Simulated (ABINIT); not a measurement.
# BaH₂: electron bands

BaH₂ in the hexagonal space group P6₃/mmc; a = 4.462 Å and c = 6.055 Å. These bands were taken from a PBEsol calculation by ABINIT (a plane-wave cutoff of 871 eV). Dots are the computed points. Zero is the top of the valence band.

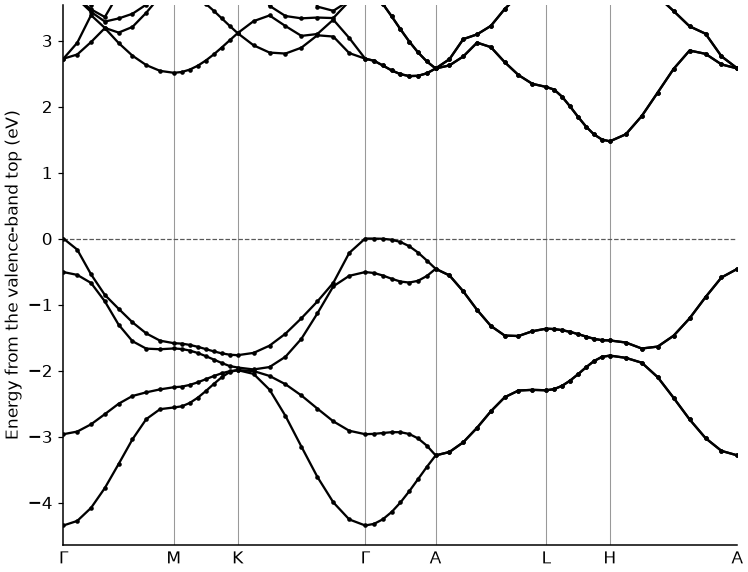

## Exercises

1. Where on the path is the highest filled state?
2. Where is the bottom of the conduction band?
3. Is the gap on this path direct, and how large is it?

## Answers

1. At Γ.
2. At H.
3. Indirect, 1.47 eV; the smallest vertical gap is 2.54 eV.

PBEsol as a rule gives too small a gap, so the measured one is probably larger. The run leaves out spin–orbit coupling, which splits some of these bands by up to a few tenths of an eV.

Measured cost of this study's runs, whether or not they are used above (ABINIT, PBEsol, BaH2, 6 atoms, cutoff 32 Ha), all on 4 MPI ranks of Arm Neoverse V1, shared host:

| run | k-mesh | wall time |
| --- | --- | --- |
| SCF | 6×6×4 | 25 s |
| bands | – | 36 s |

Each time is that of one step. Some steps read the files of earlier runs, which need not all be listed here.
